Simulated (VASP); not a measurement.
# Bands of CsI along high-symmetry lines by LDA, PBE and r²SCAN

CsI in the cubic space group Pm3̄m, with a = 4.567 Å. The same cell and path were run with LDA, PBE and r²SCAN in VASP. Each set has its zero at its own valence-band top.

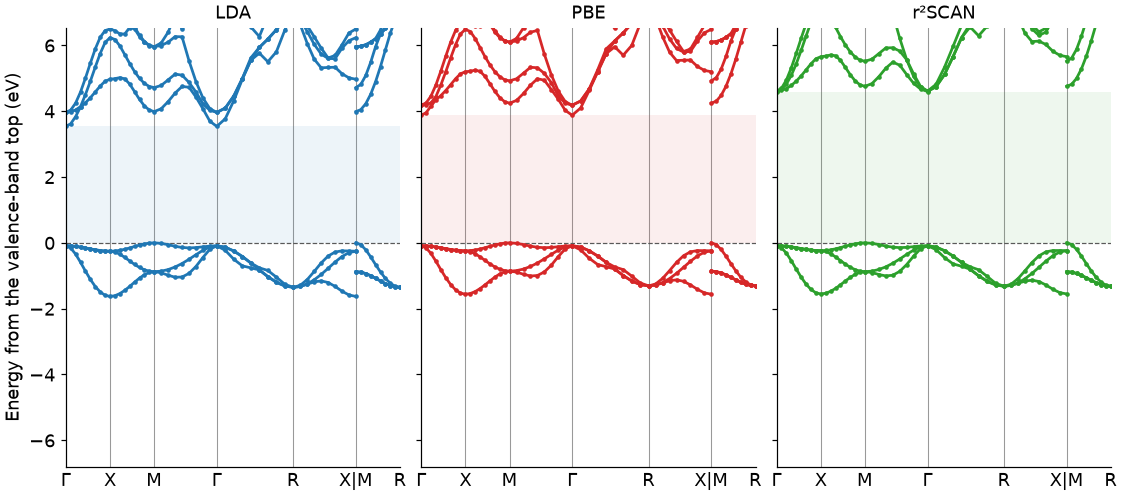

| functional | gap on the path (eV) | smallest vertical gap (eV) | valence top | conduction bottom |
| --- | --- | --- | --- | --- |
| LDA | 3.54 | 3.63 | M | Γ |
| PBE | 3.88 | 3.96 | M | Γ |
| r²SCAN | 4.60 | 4.69 | M | Γ |

r²SCAN gives the widest gap on this path, 4.60 eV, and LDA the narrowest, 3.54 eV: 1.06 eV apart. Both band edges stay at the same points. Spin–orbit coupling is left out; with I in the crystal it would split and shift some of these bands, gaps included.

Unless a measurement is named, the values are calculated.

Run times and hardware (VASP, SCF and bands, CsI, 2 atoms, k-mesh 6×6×6, cutoff 350 eV), all on 4 MPI ranks of AMD EPYC 7R43 (Zen 3), shared host:

| level | wall time |
| --- | --- |
| LDA | 12 s |
| PBE | 13 s |
| r2SCAN | 50 s |
